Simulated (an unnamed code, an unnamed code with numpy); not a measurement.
# Band extrema and thermoelectric coefficients of ZnO, part 2 of 3

How do electrons and holes move in ZnO? Find the band edges, their curvature and the transport coefficients against doping.

unnamed code; DFT PBEsol, scalar-relativistic, plane waves, PAW; PAW set soft_1.

So far, gap on the ground-state mesh (eV): step 2 (a first look on a coarse mesh) 0.745; step 3 (relaxing cell and atoms, k-mesh 9×9×4, smearing width 0.02 eV) 0.643. The relaxed cell has a = 3.240, c = 6.261 Å (conventional setting).

## 6. Bands over the whole zone

A mesh of 18×18×8 points at fixed density shows where the extrema lie and feeds the interpolation.

The input, input.yaml:

```yaml
crystal:
  lattice:
    - [3.239739819, 0.0, 0.0]
    - [-1.6198699095, 2.8056969849, 0.0]
    - [0.0, 0.0, 6.2609438861]
  atoms:
    - { symbol: Zn, position: [0.0, 0.0, 0.75] }
    - { symbol: Zn, position: [0.0, 0.0, 0.25] }
    - { symbol: O, position: [0.3333333333, 0.6666666667, 0.25] }
    - { symbol: O, position: [0.6666666667, 0.3333333333, 0.75] }
kpoints:
  mp_grid: { grid: [9, 9, 4] }
  band_path:
    path:
      - [[0.0, 0.0, 0.0], [0.5, 0.0, 0.0], [0.33333333, 0.33333333, 0.0], [0.0, 0.0, 0.0], [0.0, 0.0, 0.5], [0.5, 0.0, 0.5], [0.33333333, 0.33333333, 0.5], [0.0, 0.0, 0.5]]
      - [[0.5, 0.0, 0.5], [0.5, 0.0, 0.0]]
      - [[0.33333333, 0.33333333, 0.5], [0.33333333, 0.33333333, 0.0]]
    npoints: 8
hamiltonian:
  xc: pbesol
  pseudopotentials: { kind: paw, paw: { folder: soft_1 }, xc_functional: pbe }
scf:
  occupations: { method: gaussian, width: 0.01 }
  n_extra_bands: 10
output:
  eigenvalues: true
  boltztrap: { nscf_kmesh: [18, 18, 8] }
basis:
  ecutwfc: 600.0
checkpoint:
  read: start.run
  write: ck
  compress: false
  write_wavefunctions: false
  write_every: 100000
```

Run with:

```bash
$ dft run input.yaml --threads 8 --pin off --max-ram 16384MiB --backend cpu --events-out ev --progress --plain --runs-dir out
```

Numbers of over 12 decimals in the logs are rounded to 6 here.

Output:

```text
Warning: checkpoint.read: basis.xc_grid differs: saved 2, current 1 (points along each axis for each point of the dense box; where the key is left out runs that use forces, runs that use the stress, dielectric runs by a finite field, finite-displacement phonons, runs of phonons.displacement_patterns under a GGA or a meta-GGA, phonons by method: dfpt, dielectric runs by the response, runs on support functions, runs on [...]
[...]
Crystal: 4 atoms, lattice volume = 56.910 Å³
Basis set: ecut = 600 eV, 1921 PW (Γ)
Bands: 28, of which v1, the nominal top of the filled ones, is band 18 counted from 1 (17 counted from 0)
Symmetry: 24 space group operations
[...]
k-points: 36 of 324
[...]
SCF iter   3: F=-7683.201209 eV  HF=-7683.201209 eV  |F-HF|=7.09e-11  |Δ(HF+E_count)|=  1.48e-10  Δρ=6.37e-7  dr2=1.27e-10  ethr=2.15e-12  ⟨swp⟩=1.0  Hψ=2168  notcnv=0
SCF 1 converged in 3 iterations: F = -7683.201209 eV  dr2 = 1.27e-10
[...]
NSCF: frozen V_eff on 75 k-points
[...]
SCF converged after 3 iterations
Free energy (F): -7683.201209 eV
[...]
Internal energy: -7683.201209 eV  (E = F + TS)
E sigma→0 (E₀):  -7683.201209 eV
Fermi energy:    5.299485 eV
[...]
--- Band table (eV; the first three rows and the last of 36) ---
  k-point 0: bands = [... 14 lower, 4.9550, 4.9550, 4.9781, 4.9781, 5.6208, 9.0890, 10.4757, 17.6162, ... 6 higher]
  k-point 1: bands = [... 14 lower, 4.9588, 4.9588, 4.9752, 4.9752, 6.1415, 8.2755, 11.5092, 15.5258, ... 6 higher]
  k-point 2: bands = [... 14 lower, 4.9675, 4.9675, 4.9675, 4.9675, 7.1525, 7.1525, 13.3053, 13.3053, ... 6 higher]
  k-point 35: bands = [... 14 lower, 1.0275, 1.0275, 4.1515, 4.1515, 10.5158, 10.5158, 14.2181, 14.2181, ... 6 higher]
```

Elapsed: 2.6 s, on 8 threads of Arm Neoverse V2, shared host; peak memory 0.52 GiB; 19 s of CPU time.

Numbers from this step:

| Item | Value |
| --- | --- |
| gap on the ground-state mesh | 0.6427 eV |
| direct gap on the ground-state mesh | 0.6427 eV |

The electronic bands at the labelled points (eV, zero at the Fermi level of the run; v1 is the highest filled band, c1 the lowest empty one):

| point | v4 | v3 | v2 | v1 | c1 | c2 | c3 |
| --- | --- | --- | --- | --- | --- | --- | --- |
| Γ | -0.34 | -0.34 | -0.32 | -0.32 | 0.32 | 3.79 | 5.18 |
| M | -2.42 | -2.21 | -1.45 | -1.41 | 4.13 | 5.14 | 5.97 |
| K | -4.33 | -3.55 | -1.19 | -1.19 | 4.05 | 5.99 | 8.38 |
| Γ | -0.34 | -0.34 | -0.32 | -0.32 | 0.32 | 3.79 | 5.18 |
| A | -0.33 | -0.33 | -0.33 | -0.33 | 1.85 | 1.85 | 8.01 |
| L | -2.32 | -2.32 | -1.33 | -1.33 | 4.40 | 4.40 | 7.67 |
| H | -4.27 | -4.27 | -1.15 | -1.15 | 5.22 | 5.22 | 8.92 |
| A | -0.33 | -0.33 | -0.33 | -0.33 | 1.85 | 1.85 | 8.01 |
| jump to L | -2.32 | -2.32 | -1.33 | -1.33 | 4.40 | 4.40 | 7.67 |
| M | -2.42 | -2.21 | -1.45 | -1.41 | 4.13 | 5.14 | 5.97 |
| jump to H | -4.27 | -4.27 | -1.15 | -1.15 | 5.22 | 5.22 | 8.92 |
| K | -4.33 | -3.55 | -1.19 | -1.19 | 4.05 | 5.99 | 8.38 |

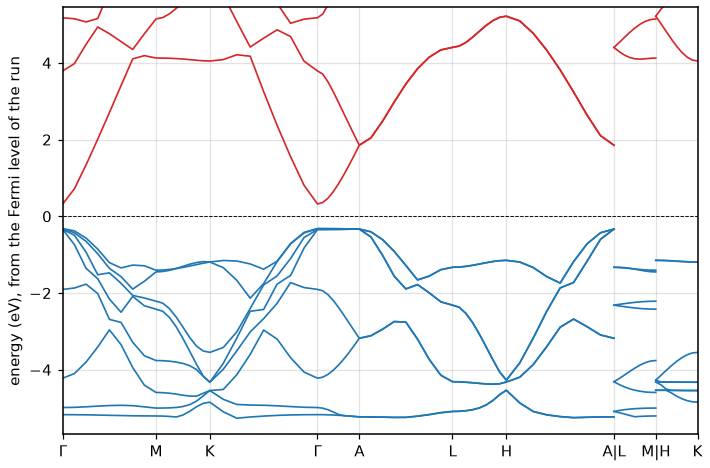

Electronic bands along the path; lines of filled and empty bands in two colours.

On this path the gap is direct, 0.64 eV, with the valence top at Γ and the conduction bottom at Γ.

## 7. Effective masses

The curvature is taken from levels at small steps around each extremum, in 13 directions and at two step lengths.

input.yaml, the sections that differ from step 6:

```yaml
kpoints:
  mp_grid: { grid: [9, 9, 4] }
output:
  eigenvalues: true
  eigenstates:
    kpoints:
      - [0.0, 0.0, 0.0]
      - [0.004124965, -0.002062482, 0.0]
      - [0.0, 0.003572324, 0.0]
      - [0.0, 0.0, 0.007971681]
      - [0.002916791, 0.001067619, 0.0]
      - [0.002916791, -0.00398441, 0.0]
      - [0.002916791, -0.001458395, 0.00563683]
      - [0.002916791, -0.001458395, -0.00563683]
      [... 98 more points cut here ...]
# crystal, hamiltonian, scf, basis, checkpoint: as in step 6
```

Output:

```text
[...]
Crystal: 4 atoms, lattice volume = 56.910 Å³
Basis set: ecut = 600 eV, 1921 PW (Γ)
Bands: 28, of which v1, the nominal top of the filled ones, is band 18 counted from 1 (17 counted from 0)
Symmetry: 24 space group operations
[...]
k-points: 36 of 324
[...]
SCF iter   3: F=-7683.201209 eV  HF=-7683.201209 eV  |F-HF|=7.09e-11  |Δ(HF+E_count)|=  1.48e-10  Δρ=6.37e-7  dr2=1.27e-10  ethr=2.15e-12  ⟨swp⟩=1.0  Hψ=2168  notcnv=0
SCF 1 converged in 3 iterations: F = -7683.201209 eV  dr2 = 1.27e-10
[...]
SCF converged after 3 iterations
Free energy (F): -7683.201209 eV
[...]
Internal energy: -7683.201209 eV  (E = F + TS)
E sigma→0 (E₀):  -7683.201209 eV
Fermi energy:    5.299485 eV
[...]
--- Band table (eV; the first three rows and the last of 36) ---
  k-point 0: bands = [... 14 lower, 4.9550, 4.9550, 4.9781, 4.9781, 5.6208, 9.0890, 10.4757, 17.6162, ... 6 higher]
  k-point 1: bands = [... 14 lower, 4.9588, 4.9588, 4.9752, 4.9752, 6.1415, 8.2755, 11.5092, 15.5258, ... 6 higher]
  k-point 2: bands = [... 14 lower, 4.9675, 4.9675, 4.9675, 4.9675, 7.1525, 7.1525, 13.3053, 13.3053, ... 6 higher]
  k-point 35: bands = [... 14 lower, 1.0275, 1.0275, 4.1515, 4.1515, 10.5158, 10.5158, 14.2181, 14.2181, ... 6 higher]
```

Run time: 1.7 s. Hardware: 8 threads; peak memory 0.47 GiB.

Numbers from this step:

```yaml
gap: 0.6427 eV
least_direct_gap_at_the_extrema: 0.6427 eV
```

Principal masses from central differences at 0.008 and 0.03 1/Å; none where several bands meet, where no mass tensor could be fitted or where the gap at the point is too small for a parabola. Band extrema:

| band | point | k1 | k2 | k3 | valleys in the zone | degeneracy | E - E_VBM (eV) | direct gap there (eV) | m1 (m_e) | m2 (m_e) | m3 (m_e) | DOS mass of one valley (m_e) | conductivity mass (m_e) | non-parabolicity (1/eV) |
| --- | --- | --- | --- | --- | --- | --- | --- | --- | --- | --- | --- | --- | --- | --- |
| conduction | Γ | 0 | 0 | 0 | 1 | 1 | 0.6427 | 0.6427 | 0.12 | 0.12 | 0.375 | 0.175 | 0.155 | 1.1 |
| valence | Γ | 0 | 0 | 0 | 1 | 2 | 0 | 0.6427 | - | - | - | - | - | - |

Cartesian directions of the cell; blank where a level close by bends the branch within the step. Directional masses, by row:

| band | point | branch from the edge | offset from the edge (eV) | m along 100 (m_e) | m along 010 (m_e) | m along 001 (m_e) | m along 110 (m_e) | m along 101 (m_e) | m along 011 (m_e) | m along 111 (m_e) |
| --- | --- | --- | --- | --- | --- | --- | --- | --- | --- | --- |
| conduction | Γ | 1 | 0 | 0.12 | 0.12 | 0.375 | 0.12 | 0.181 | 0.181 | 0.155 |
| valence | Γ | 1 | 0 | - | - | - | - | - | - | - |
| valence | Γ | 2 | 0 | 0.471 | 0.467 | - | 0.469 | 0.948 | 0.897 | 0.691 |
| valence | Γ | 3 | 0.0231 | - | - | - | - | - | - | - |

Band alignment, in eV, zero at the valence-band maximum:

|  | energy (eV) |
| --- | --- |
| conduction Γ | 0.64 |
| valence Γ | 0.00 |
| valence Γ | 0.00 |
| valence Γ | -0.02 |

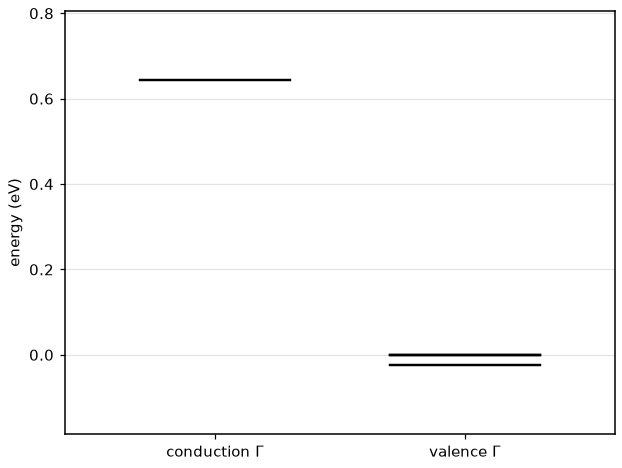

Band alignment.

The refined gap is 0.643 eV, within a few meV of the value on the ground-state mesh.

## 8. Transport from the interpolated bands

The bands are interpolated by star functions and summed on a fine mesh. With rigid bands and one relaxation time τ, the Seebeck coefficient is free of τ and the conductivities scale with it.

This step: DFT PBEsol, scalar-relativistic, plane waves, PAW; PAW set soft_1 (unnamed code with numpy post-processing).

Numbers from this step:

```yaml
hole_density_of_states_mass_at_300_k: 5.73 m_e, all valleys
electron_density_of_states_mass_at_300_k: 0.197 m_e, all valleys; rough where light
gap_used: 0.6427 eV
```

[end of part 2 of 3]

[Launcher and loader lines and one remark on files are left out of these logs.]

[Logs are printed without paths, hosts, clocks, repeated set-up lines and the standing remarks that a program may print on its own settings, such as how far it seeks lower states.]

[Hosts, paths, dates, database ids (printed as entryN), source tags and the programs' standing remarks are cut or masked in the printed files.]
